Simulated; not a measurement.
# BN: infrared lines

BN, trigonal, space group R3m (No. 160), a = 2.489 Å and c = 9.664 Å. The modes were computed with LDA by linear response. Each line is drawn with a width of 10 cm⁻¹, chosen for the plot; the lines are those of transverse modes, and the longitudinal ones of polar modes lie higher.

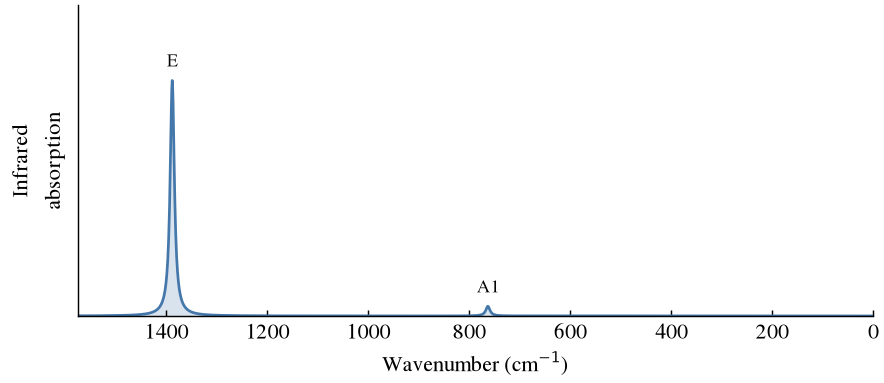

The primitive cell has two atoms, so there are 3 optical modes at the zone centre; they fall on two frequencies. In the infrared spectrum the E mode at 1388.0 cm⁻¹ stands out.

Run time: 22 s on 4 threads of Arm Neoverse V1, shared host (DFPT phonons, LDA, BN, 2 atoms, k-mesh 9×9×9, cutoff 1142.9 eV).
